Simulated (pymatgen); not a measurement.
# X-ray and neutron powder patterns of Na₂MoO₄

Na₂MoO₄ in the cubic space group Fd3̄m; a = 9.109 Å. Both patterns were computed from this one structure by kinematic theory, for Cu Kα₁ radiation (1.5406 Å) and neutrons of 1.594 Å (nuclear scattering alone). The axis d doesn’t depend on the wavelength, so lines of the same planes stand at the same place.

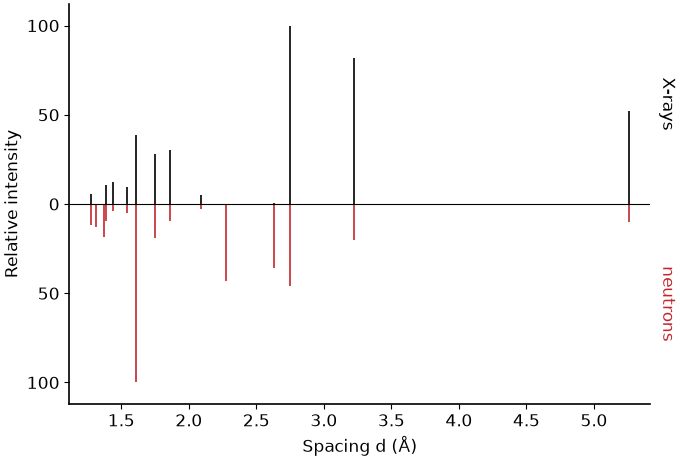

In the range that both cover, (311) (d = 2.746 Å) is the strongest line with X-rays and (440) (d = 1.610 Å) with neutrons. (440) goes from 39 % with X-rays to 100 % with neutrons. (220) goes from 82 % with X-rays to 20 % with neutrons. X-rays scatter from electrons, so Mo with 42 of them outweighs O with 8, and the atoms' scattering falls off towards small d. Neutrons scatter from nuclei, without such a fall-off, and with scattering lengths that have nothing to do with the number of electrons: 6.7 fm for Mo, 3.6 fm for Na and 5.8 fm for O. The X-ray pattern was computed with the atoms at rest, the neutron pattern with B factors of 0.9 to 1.7 Å². Both patterns are scaled to their strongest line in the range shown; lines under about 0.5 % are missing.

Measured cost of the runs behind these results (pymatgen, Na2MoO4), all on 1 thread of Arm Neoverse V2, shared host:

| run | wall time |
| --- | --- |
| X-ray powder pattern | 1.6 s |
| neutron powder pattern | 1.3 s |
